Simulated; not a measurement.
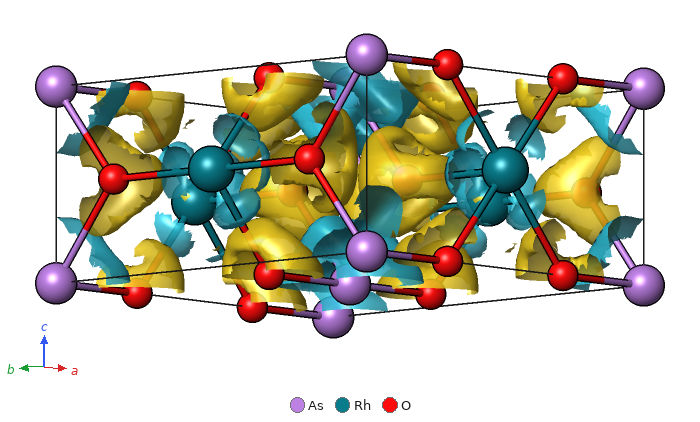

AsRhO$_{4}$. Density of the crystal less the sum of free-atom densities: yellow surfaces at +0.1 and cyan ones at −0.1 e/Å³, in the conventional cell seen at an oblique angle (the regions close to the nuclei are left out). Cores are masked to 0.8 Å (As), 0.9 Å (Rh) and 0.6 Å (O).

Space group Cmmm; not relaxed (largest force 0.3 eV/Å); the calculation finds a residual pressure of about −12 GPa at this fixed cell. It comes out metallic at this level (no spin, no Hubbard term), which in such compounds can be an artefact. The cell comes from a database of computed structures, not from a measurement.

The calculation used DFT r2SCAN, scalar-relativistic, plane waves, PAW.

Core electrons are frozen (PAW), so the fields are smoothed inside the atomic spheres.

```
As Rh O
1.0
     6.33259    0.00000    0.00000
     0.00000    6.49182    0.00000
     0.00000    0.00000    3.05491
As Rh O
2 2 8
Direct
  0.00000 0.00000 0.00000
  0.50000 0.50000 0.00000
  0.00000 0.50000 0.50000
  0.50000 0.00000 0.50000
  0.00000 0.81520 0.50000
  0.50000 0.31520 0.50000
  0.00000 0.18480 0.50000
  0.50000 0.68480 0.50000
  0.29167 0.00000 0.00000
  0.79167 0.50000 0.00000
  0.20833 0.50000 0.00000
  0.70833 0.00000 0.00000
```

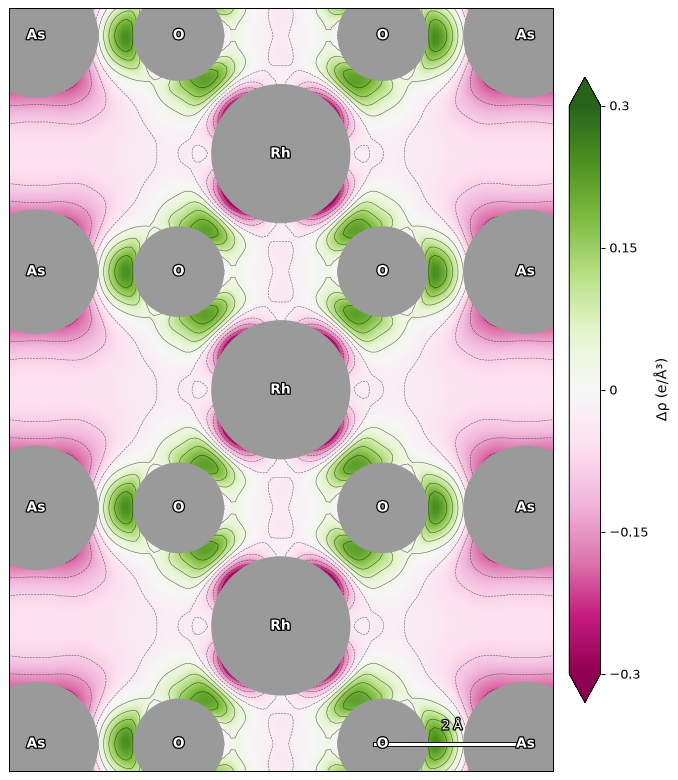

Second picture: a map on the (010) plane of the conventional cell, with grey discs over the atomic cores.

> Read the map: where is density gained and where lost?

As–O (1.85 Å): Δρ is +0.12 e/Å³ at the midpoint, with a peak of 0.25 e/Å³ 0.7 Å from O: bond charge of a polar bond. O–Rh (2.02 Å): Δρ is −0.12 e/Å³ at the midpoint (close to a masked core, so read it with care). Rh–Rh (3.05 Å): Δρ is −0.03 e/Å³ at the midpoint. Over the whole cell, outside the masked cores, the largest gain lies at the edge of the masked core of O, and the largest loss lies at the edge of the masked core of Rh. In all about 0.34 e an atom is rearranged against the free atoms. Bader charges: As +2.65, Rh +1.53 and O −1.04 e.

Run time: 36 s on 2 threads of Arm Neoverse V1 (shared host), peak memory 0.56 GiB.
